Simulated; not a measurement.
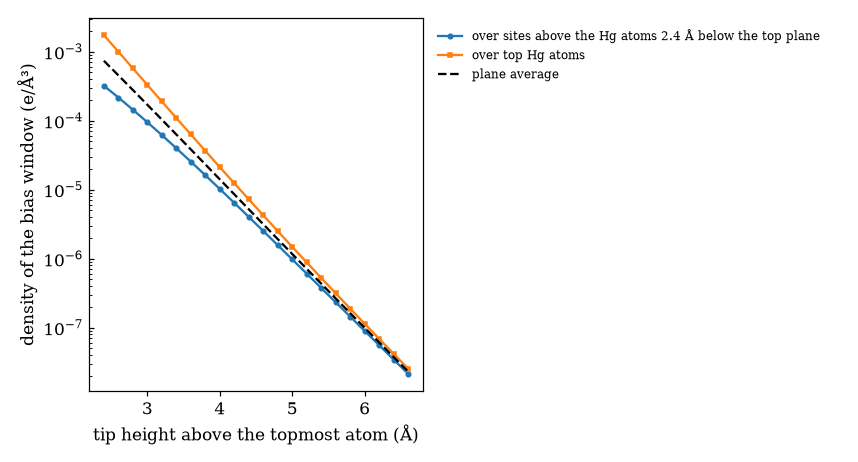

Approach curves over Hg(110) (I4_1/amd bulk, the cell from a database of computed structures, not from a measurement, 7 atomic planes (those closer than 0.6 Å count as one), 13 Å) at a sample bias of −2.00 V.

Images follow the Tersoff–Hamann model: the current is the local density of the sample's states between the Fermi level and the bias, at the tip's centre. Bias windows are sharp sums over the levels of the k mesh.

All numbers here come from DFT PBE, scalar-relativistic, plane waves, PAW. Cutoff 420 eV, 17 × 12 k-points, Gaussian smearing 0.1 eV, dipole correction. The slab is a cut without reconstruction beyond its cell, at the source's lattice constants, with its lower half held fixed and the rest relaxed. Relaxation changes the spacing of inner planes by up to 9 %, all the same way; the held half keeps the source's spacing. No spin polarisation. Spin–orbit coupling is left out; with Hg it can shift levels and gaps. The run couldn't confirm all of its levels under its output density. The run warns that the functional's potential is rough in the thin density of the vacuum, where the tip is; weak contrasts and barriers may feel it.

Question: Estimate the decay constant and the apparent barrier, and compare with the vacuum level, which the run puts 4.21 eV above zero bias.

Answer: Near 4 Å the plane average falls as exp(−2.50 z/Å), a factor of 12 per ångström, which gives an apparent barrier of 5.9 eV (0.952 eV Å² times the slope squared). The apparent barrier is above 4.21 eV. At 4 Å the 0.25 eV of states nearest the highest filled state carry 12 % of the density, so deeper states, or ones away from the zone centre, set the barrier.

Cost: of two timed runs behind this (inputs of 7 atoms), the shorter needed 7.4 min of wall time and the longer 9 min, on 2 threads of Arm Neoverse N1. Of these: PBE relaxation, 9 min. Launch command: `dft run input.yaml --threads 2 --pin off --max-ram 4423MiB --backend cpu --events-out ev --progress --plain --runs-dir out`. The hosts were shared, and the program was a development build.
